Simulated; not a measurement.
# Complex band structure of AlHO₂

AlHO₂ in the orthorhombic space group Cmc2₁, with a = 2.862 Å, b = 11.955 Å and c = 3.701 Å. The states were computed for this cell by PBE. Shown are waves along the normal of the (010) plane, without any component across it: on the right those that travel, on the left how fast the others decay. Energies count from the highest filled level.

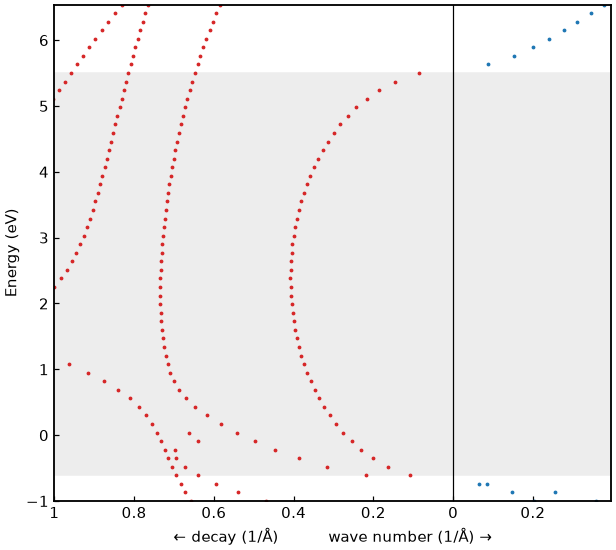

In the shaded range no wave travels along this direction; there every state dies off. The slowest one falls off by a factor e over 2.5 Å where it decays the fastest, 3.0 eV above the lower edge of that range. The chance to tunnel goes with the square of the amplitude: a layer 1.5 nm thick passes of the order of exp(−2 × 0.41 × 15) = 5 × 10⁻⁶ of the waves at that energy. PBE makes the gap too small as a rule, and with it the decay.

Cost of the run (SCF and transmission, PBE, AlHO2, 8 atoms, k-mesh 6×8×8, cutoff 420 eV): 22 s of wall time on 2 threads of Arm Neoverse N1, shared host.
